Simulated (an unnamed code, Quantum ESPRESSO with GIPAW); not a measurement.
# 13C and 1H NMR of C2H3N, calculated

Aim: the magnetic shielding tensor of every site in C2H3N and the field gradients at its nuclei.

Program: Quantum ESPRESSO with GIPAW 8.0dev (patched build). Level of theory: DFT, PBEsol, plane-wave PAW (pslibrary 1.0.0 recipes), scalar-relativistic, GIPAW; a patched development version of the program. Results are calculated unless marked as measured.

### 1. Set-up

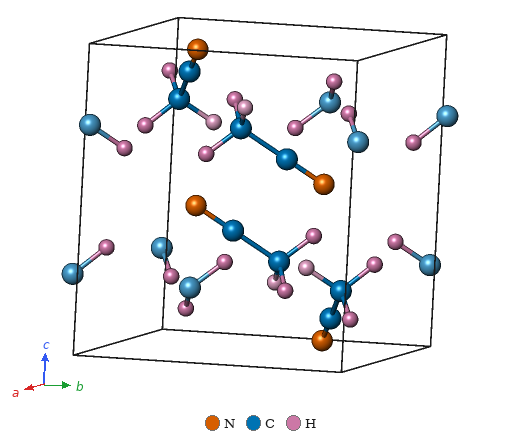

Start, viewed from a free direction; nitrogen orange, carbon blue, hydrogen pink. Some periodic images of atoms are drawn too.

The cell is an entry of the Crystallography Open Database; it need not be the form that is stable at ambient conditions.

This structure had its atoms relaxed beforehand (DFT, PBEsol, plane-wave PAW (pslibrary 1.0.0 recipes), Quantum ESPRESSO with GIPAW), starting from the database entry, since shieldings follow bond lengths closely.

### 2. Ground state

The shielding is a linear response of the occupied states, which this run provides. It is converged far beyond what an energy needs, since the response uses the wavefunctions themselves. No empty states are asked for: the response is solved without them. The mesh has a spacing of 0.41 Å⁻¹ at most. The PAW files were made with ld1.x from the pslibrary 1.0.0 recipes, with GIPAW reconstruction switched on.

File scf.in:

```
&control
  calculation = 'scf'
  prefix = 'x'
  outdir = './tmp/'
  pseudo_dir = './'
/
&system
  ibrav = 0
  nat = 24
  ntyp = 3
  ecutwfc = 55
  ecutrho = 340
  nbnd = 32
/
&electrons
  conv_thr = 1.0d-10
  mixing_beta = 0.7
  electron_maxstep = 100
/
ATOMIC_SPECIES
  N 14.007 N.pbesol-n-kjpaw_psl.1.0.0-gipaw.UPF
  C 12.011 C.pbesol-n-kjpaw_psl.1.0.0-gipaw.UPF
  H 1.008 H.pbesol-kjpaw_psl.1.0.0-gipaw.UPF
CELL_PARAMETERS angstrom
  4.10200000 0.00000000 0.00000000
  0.00000000 8.24400000 0.00000000
  -1.39767281 0.00000000 7.84649034
ATOMIC_POSITIONS crystal
  N 0.49215566 0.23817158 0.95221741
  N 0.50784434 0.73817158 0.54778259
  N 0.50784434 0.76182842 0.04778259
  N 0.49215566 0.26182842 0.45221741
  C 0.31361096 0.15365932 0.86139158
  C 0.68638904 0.65365932 0.63860842
  C 0.68638904 0.84634068 0.13860842
  C 0.31361096 0.34634068 0.36139158
  C 0.09399374 0.04856154 0.74947272
  C 0.90600626 0.54856154 0.75052728
  C 0.90600626 0.95143846 0.25052728
  C 0.09399374 0.45143846 0.24947272
  H 0.96587889 0.96641892 0.82553150
  H 0.03412111 0.46641892 0.67446850
  H 0.03412111 0.03358108 0.17446850
  H 0.96587889 0.53358108 0.32553150
  H 0.23604352 0.97423817 0.67239157
  H 0.76395648 0.47423817 0.82760843
  H 0.76395648 0.02576183 0.32760843
  H 0.23604352 0.52576183 0.17239157
  H 0.90791809 0.12052806 0.66357136
  H 0.09208191 0.62052806 0.83642864
  H 0.09208191 0.87947194 0.33642864
  H 0.90791809 0.37947194 0.16357136
K_POINTS automatic
  4 2 2 0 0 0
```

Command:

```sh
$ mpirun -np 4 pw.x -nk 4 -in scf.in > scf.out
```

What it wrote:

```text
[...]
as large as its charge; the limit is 4.5
     Functions over the limit replaced by smooth ones with the moment of the charge, as mend_augmentation asks: 2
     This moves results (see INPUT_PW). Waves and levels in the save fit builds from 8.0dev_s219 on
     using ibrav=0 with symmetry is DISCOURAGED, use correct ibrav instead

     bravais-lattice index     =            0
     lattice parameter (alat)  =       7.7517  a.u.
     unit-cell volume          =    1790.6293 (a.u.)^3
     number of atoms/cell      =           24
     number of atomic types    =            3
     number of electrons       =        64.00
     number of Kohn-Sham states=           32
     kinetic-energy cutoff     =      55.0000  Ry
     charge density cutoff     =     340.0000  Ry
     scf convergence threshold =      1.0E-10
     mixing beta               =       0.7000
     number of iterations used =            8  plain     mixing
     Exchange-correlation= SLA-PW-PSX-PSC
                           (   1   4  10   8   0   0   0)
[...]
N                 5.00    14.00700     N ( 1.00)
     C                 4.00    12.01100     C ( 1.00)
     H                 1.00     1.00800     H ( 1.00)

      4 Sym. Ops., with inversion, found ( 2 have fractional translation)
[...]
number of k points=    12
[...]
Dense  grid:   189605 G-vectors     FFT dimensions: (  45,  96,  90)

     Smooth grid:    98659 G-vectors     FFT dimensions: (  40,  80,  72)

     Check: negative core charge=   -0.000008

     Initial potential from superposition of free atoms

     starting charge      63.9995, renormalised to      64.0000
     Starting wfcs are   60 randomized atomic wfcs

     Self-consistent Calculation

     iteration #  1     ecut=    55.00 Ry     beta= 0.70
     Davidson diagonalization with overlap
     ethr =  1.00E-02,  avg # of iterations =  2.0

     total energy              =    -269.16427667 Ry
     estimated scf accuracy    <       2.66067606 Ry

     iteration #  2     ecut=    55.00 Ry     beta= 0.70
     Davidson diagonalization with overlap
     ethr =  4.16E-03,  avg # of iterations =  2.1

     total energy              =    -269.76811139 Ry
     estimated scf accuracy    <       0.66345473 Ry

     iteration #  3     ecut=    55.00 Ry     beta= 0.70
     Davidson diagonalization with overlap
     ethr =  1.04E-03,  avg # of iterations =  2.0

     total energy              =    -269.85452084 Ry
     estimated scf accuracy    <       0.03440731 Ry

[...]
total energy              =    -269.87817331 Ry
[...]
iteration # 15     ecut=    55.00 Ry     beta= 0.70
     Davidson diagonalization with overlap
     ethr =  3.91E-12,  avg # of iterations =  1.0

     total energy              =    -269.87817331 Ry
     estimated scf accuracy    <          1.3E-09 Ry

     iteration # 16     ecut=    55.00 Ry     beta= 0.70
     Davidson diagonalization with overlap
     ethr =  1.96E-12,  avg # of iterations =  4.0

     End of self-consistent calculation
     [one-electron energies left out]

!    total energy              =    -269.87817331 Ry
     total all-electron energy =     -1057.367717 Ry
     estimated scf accuracy    <          1.9E-11 Ry

     The total energy is the sum of the following terms:
     one-electron contribution =    -111.70950824 Ry
     hartree contribution      =      75.79357152 Ry
     xc contribution           =     -66.60702572 Ry
     ewald contribution        =     -89.66168118 Ry
     one-center paw contrib.   =     -77.69352970 Ry

     convergence has been achieved in  16 iterations
[...]
JOB DONE.
```

It took 58 s on 4 MPI ranks of Arm Neoverse V1, shared host; peak memory 0.9 GiB.

It converged in 16 cycles to an estimated accuracy of 2e-11 Ry, on 12 irreducible k-points.

### 3. Magnetic response

The job finds the current that a weak uniform field induces (applied as a long wave, q_gipaw) and the field that this current makes at each nucleus. On atoms with p or d valence electrons much of the paramagnetic part arises close to the nucleus, where the PAW partial waves rebuild the true states. pawproj makes the reconstruction use the PAW data sets' own projectors.

File nmr.in:

```
&inputgipaw
  job = 'nmr'
  prefix = 'x'
  tmp_dir = './tmp/'
  restart_mode = 'from_scratch'
  verbosity = 'low'
  q_gipaw = 0.01
  spline_ps = .true.
  conv_threshold = 1.0d-11
  use_nmr_macroscopic_shape = .false.
  pawproj(1) = .true.
  pawproj(2) = .true.
  pawproj(3) = .true.
/
```

Command:

```sh
$ mpirun -np 4 gipaw.x -in nmr.in > nmr.out
```

What it wrote:

```text
[banner, memory and clock lines left out]
[a note of our patched build left out]

     Parallelizing q-star over 1 images

     IMPORTANT: XC functional enforced from input :
     Exchange-correlation= PBESOL
                           (   1   4  10   8   0   0   0)
     Any further DFT definition will be discarded
     Please, verify this is what you really want

     In N.pbesol-n-kjpaw_psl.1.0.0-gipaw.UPF the largest augmentation function (projectors 1 and 4, L = 1) is 9.4 times
     as large as its charge; the limit is 4.5
     Functions over the limit replaced by smooth ones with the moment of the charge, as in the saved run: 2

     Check: negative core charge=   -0.000008
[...]
projs nearly linearly dependent: l=0  n1,n2= 1, 2  s=  0.99970544
[...]
alpha_pv=     29.8403 eV

     spline_ps is .false., expect some extrapolation errors

     q-space interpolation up to    66.00 Rydberg

     GIPAW job: nmr
     NMR macroscopic correction: no
[...]
Computing the magnetic susceptibility     isolve=0    ethr=  0.1000E-10
     Starting from scratch
     k-point #    1 of    12      pool #  1    cpu time:       0.9
[...]
End of magnetic susceptibility calculation

     f-sum rule (1st term):
           -62.8142          0.0000          0.0257
             0.0000        -62.8091          0.0000
             0.0258          0.0000        -62.8082

     f-sum rule (2nd term):
            -0.6748          0.0000         -0.0260
             0.0000         -0.6815          0.0000
            -0.0260          0.0000         -0.6829

     f-sum rule (should be   -63.4893):
           -63.4890          0.0000         -0.0004
             0.0000        -63.4906          0.0000
            -0.0002          0.0000        -63.4911

[... susceptibilities left out ...]
     Contributions to the NMR chemical shifts: -------------------------------

     Macroscopic shape contribution in ppm:                    0.00
             0.0000          0.0000          0.0000
             0.0000          0.0000          0.0000
             0.0000          0.0000          0.0000

     Core contribution in ppm:

     Atom  1  N   pos: (  0.167707  0.478666  1.821444)  core sigma:         235.22
     Atom  2  N   pos: (  0.321199  1.483541  1.047823)  core sigma:         235.22
     Atom  3  N   pos: (  0.491563  1.531086  0.091401)  core sigma:         235.22
     Atom  4  N   pos: (  0.338072  0.526210  0.865022)  core sigma:         235.22
     Atom  5  C   pos: (  0.020109  0.308817  1.647709)  core sigma:         199.99
     Atom  6  C   pos: (  0.468796  1.313693  1.221559)  core sigma:         199.99
     Atom  7  C   pos: (  0.639161  1.700934  0.265136)  core sigma:         199.99
     Atom  8  C   pos: (  0.190474  0.696059  0.691286)  core sigma:         199.99
     Atom  9  C   pos: ( -0.161374  0.097597  1.433625)  core sigma:         199.99
     Atom 10  C   pos: (  0.650279  1.102472  1.435642)  core sigma:         199.99
     Atom 11  C   pos: (  0.820644  1.912155  0.479220)  core sigma:         199.99
     Atom 12  C   pos: (  0.008991  0.907279  0.477203)  core sigma:         199.99
     Atom 13  H   pos: (  0.684596  1.942262  1.579114)  core sigma:           0.00
     Atom 14  H   pos: ( -0.195690  0.937386  1.290154)  core sigma:           0.00
     Atom 15  H   pos: ( -0.025325  0.067490  0.333731)  core sigma:           0.00
     Atom 16  H   pos: (  0.854961  1.072365  0.622691)  core sigma:           0.00
     Atom 17  H   pos: (  0.006940  1.957976  1.286181)  core sigma:           0.00
     Atom 18  H   pos: (  0.481966  0.953101  1.583087)  core sigma:           0.00
     Atom 19  H   pos: (  0.652331  0.051775  0.626664)  core sigma:           0.00
     Atom 20  H   pos: (  0.177305  1.056651  0.329758)  core sigma:           0.00
     Atom 21  H   pos: (  0.681820  0.242231  1.269309)  core sigma:           0.00
     Atom 22  H   pos: ( -0.192914  1.247107  1.599958)  core sigma:           0.00
     Atom 23  H   pos: ( -0.022549  1.767520  0.643536)  core sigma:           0.00
     Atom 24  H   pos: (  0.852184  0.762644  0.312887)  core sigma:           0.00

     Bare contribution in ppm:

     Atom  1  N   pos: (  0.167707  0.478666  1.821444)  bare sigma:         -49.73
[...]
Atom  2  N   pos: (  0.321199  1.483541  1.047823)  bare sigma:         -49.73
[...]
Atom  3  N   pos: (  0.491563  1.531086  0.091401)  bare sigma:         -49.73
[...]
Atom  4  N   pos: (  0.338072  0.526210  0.865022)  bare sigma:         -49.73
[...]
Atom  5  C   pos: (  0.020109  0.308817  1.647709)  bare sigma:         -53.83
[...]
Atom  6  C   pos: (  0.468796  1.313693  1.221559)  bare sigma:         -53.83
[...]
Atom  7  C   pos: (  0.639161  1.700934  0.265136)  bare sigma:         -53.83
[...]
Atom  8  C   pos: (  0.190474  0.696059  0.691286)  bare sigma:         -53.83
[...]
Atom  9  C   pos: ( -0.161374  0.097597  1.433625)  bare sigma:          11.57
[...]
Atom 10  C   pos: (  0.650279  1.102472  1.435642)  bare sigma:          11.57
[...]
Atom  5  C   pos: (  0.020109  0.308817  1.647709)  para_lq sigma:         -25.93
[...]
Atom  6  C   pos: (  0.468796  1.313693  1.221559)  para_lq sigma:         -25.93
[...]
Atom  7  C   pos: (  0.639161  1.700934  0.265136)  para_lq sigma:         -25.93
[...]
Atom  8  C   pos: (  0.190474  0.696059  0.691286)  para_lq sigma:         -25.93
[...]
Atom  9  C   pos: ( -0.161374  0.097597  1.433625)  para_lq sigma:         -24.95
[...]
Atom 10  C   pos: (  0.650279  1.102472  1.435642)  para_lq sigma:         -24.95
[...]
Atom 11  C   pos: (  0.820644  1.912155  0.479220)  para_lq sigma:         -24.95
[...]
Atom 12  C   pos: (  0.008991  0.907279  0.477203)  para_lq sigma:         -24.95
[...]
Atom 13  H   pos: (  0.684596  1.942262  1.579114)  para_lq sigma:           0.00
[...]
Atom 14  H   pos: ( -0.195690  0.937386  1.290154)  para_lq sigma:           0.00
[...]
Atom 15  H   pos: ( -0.025325  0.067490  0.333731)  para_lq sigma:           0.00
[...]
Atom 16  H   pos: (  0.854961  1.072365  0.622691)  para_lq sigma:           0.00
[...]
Atom 17  H   pos: (  0.006940  1.957976  1.286181)  para_lq sigma:           0.00
[...]
Atom 18  H   pos: (  0.481966  0.953101  1.583087)  para_lq sigma:           0.00
[...]
Atom 19  H   pos: (  0.652331  0.051775  0.626664)  para_lq sigma:           0.00
[...]
Atom 20  H   pos: (  0.177305  1.056651  0.329758)  para_lq sigma:           0.00
[...]
Atom 21  H   pos: (  0.681820  0.242231  1.269309)  para_lq sigma:           0.00
[...]
Atom 22  H   pos: ( -0.192914  1.247107  1.599958)  para_lq sigma:           0.00
[...]
Atom 23  H   pos: ( -0.022549  1.767520  0.643536)  para_lq sigma:           0.00
[...]
Atom 24  H   pos: (  0.852184  0.762644  0.312887)  para_lq sigma:           0.00
[...]
Total NMR chemical shifts in ppm: ---------------------------------------
     (adopting the Simpson convention for anisotropy and asymmetry)-----------

     Atom  1  N   pos: (  0.167707  0.478666  1.821444)  Total sigma:         -28.75
           -59.8836        148.3188        148.3000
           150.0570        -16.4652        174.4052
           150.6945        174.4765         -9.8889

     N       1    anisotropy:    476.78    eta:    0.0095
[...]
Atom  2  N   pos: (  0.321199  1.483541  1.047823)  Total sigma:         -28.75
[... its tensor is left out ...]
     Atom  3  N   pos: (  0.491563  1.531086  0.091401)  Total sigma:         -28.75
[... its tensor is left out ...]
     Atom  4  N   pos: (  0.338072  0.526210  0.865022)  Total sigma:         -28.75
[... its tensor is left out ...]
     Atom  5  C   pos: (  0.020109  0.308817  1.647709)  Total sigma:          37.11
            15.2248        109.7119        111.5851
           109.6526         46.1220        128.5182
           110.1675        127.1121         49.9722

     C       5    anisotropy:    350.81    eta:    0.0024
[...]
Atom  6  C   pos: (  0.468796  1.313693  1.221559)  Total sigma:          37.11
[... its tensor is left out ...]
     Atom  7  C   pos: (  0.639161  1.700934  0.265136)  Total sigma:          37.11
[... its tensor is left out ...]
     Atom  8  C   pos: (  0.190474  0.696059  0.691286)  Total sigma:          37.11
[... its tensor is left out ...]
     Atom  9  C   pos: ( -0.161374  0.097597  1.433625)  Total sigma:         167.10
           166.3450          7.2423          6.3412
             8.2559        168.0817          9.4209
             6.6764          8.0927        166.8775

     C       9    anisotropy:     23.19    eta:    0.1048
[...]
Atom 10  C   pos: (  0.650279  1.102472  1.435642)  Total sigma:         167.10
[... its tensor is left out ...]
     Atom 11  C   pos: (  0.820644  1.912155  0.479220)  Total sigma:         167.10
[... its tensor is left out ...]
     Atom 12  C   pos: (  0.008991  0.907279  0.477203)  Total sigma:         167.10
[... its tensor is left out ...]
     Atom 13  H   pos: (  0.684596  1.942262  1.579114)  Total sigma:          22.21
            22.7121          3.9857         -2.7117
             5.1578         23.0930         -1.0793
            -1.9126         -1.6875         20.8202

     H      13    anisotropy:      9.25    eta:    0.3393
[...]
Atom 14  H   pos: ( -0.195690  0.937386  1.290154)  Total sigma:          22.21
[... its tensor is left out ...]
     Atom 15  H   pos: ( -0.025325  0.067490  0.333731)  Total sigma:          22.21
[... its tensor is left out ...]
     Atom 16  H   pos: (  0.854961  1.072365  0.622691)  Total sigma:          22.21
[... its tensor is left out ...]
     Atom 17  H   pos: (  0.006940  1.957976  1.286181)  Total sigma:          21.64
            20.9712         -2.8052         -2.5329
            -2.3616         22.4352          6.1255
            -3.1573          4.2983         21.4987

     H      17    anisotropy:     11.08    eta:    0.3390
[...]
Atom 18  H   pos: (  0.481966  0.953101  1.583087)  Total sigma:          21.64
[... its tensor is left out ...]
     Atom 19  H   pos: (  0.652331  0.051775  0.626664)  Total sigma:          21.64
[... its tensor is left out ...]
     Atom 20  H   pos: (  0.177305  1.056651  0.329758)  Total sigma:          21.64
[... its tensor is left out ...]
     Atom 21  H   pos: (  0.681820  0.242231  1.269309)  Total sigma:          21.48
            21.8520         -3.2155          4.5535
            -1.6952         19.7848         -1.5938
             4.4742         -3.0532         22.8065

     H      21    anisotropy:     10.10    eta:    0.1219
[...]
Atom 22  H   pos: ( -0.192914  1.247107  1.599958)  Total sigma:          21.48
[... its tensor is left out ...]
     Atom 23  H   pos: ( -0.022549  1.767520  0.643536)  Total sigma:          21.48
[... its tensor is left out ...]
     Atom 24  H   pos: (  0.852184  0.762644  0.312887)  Total sigma:          21.48
[... its tensor is left out ...]
```

Elapsed: 9.7 min, on 4 MPI ranks; peak memory 0.59 GiB.

The f-sum rule is met to 0.0018 of 63.5 (0.003 %). Converged shieldings require that this miss be small, but a small miss does not prove them. This build smooths some augmentation functions of the files as it reads them, which, it says, moves results; by how much was not measured here.

From the symmetric part of each tensor, with principal values σ11 ≤ σ22 ≤ σ33: σ_iso is their mean, the span is σ33 − σ11 and the skew 3(σ_iso − σ22)/span. (gipaw.x prints an anisotropy in another convention.)

```tsv
site	atom no.	atoms in cell	σ_iso (ppm)	span (ppm)	skew
N	1	4	-28.7	478.3	0.99
C(1)	5	4	37.1	351.1	1.00
C(2)	9	4	167.1	24.0	0.87
H(1)	13	4	22.21	10.30	0.59
H(2)	17	4	21.64	12.33	0.59
H(3)	21	4	21.48	10.51	0.84
```

The macroscopic shape term is switched off. For a spherical sample the valence susceptibility of this run would add about 6 ppm to every site, a rough estimate, since the susceptibility converges slowly and lacks part of the PAW terms. Differences within the crystal don't depend on it, but shieldings of different compounds can't be compared to better than a few ppm without it.

In this run the largest span is that of N (site symmetry 1), with principal values -189.2, -186.2 and 289.1 ppm. On N the most shielded direction lies along its short bond to C: a field along the bond can't mix the bonding orbital with those across it, so the paramagnetic term is smallest there.

(Continued in part 2 of 2.)

[Banner, clock, file and message-heading lines were taken out of the pw.x and gipaw.x logs.]

[Logs are printed without paths, hosts, clocks, repeated set-up lines and the standing remarks that a program may print on its own settings, such as how far it seeks lower states.]

[Hosts, paths, dates, database ids (printed as entryN), source tags and the programs' standing remarks are cut or masked in the printed files.]

[Where no reference line passes its bar on scatter, no shift is given, so a measured shift of this compound may stand uncompared.]
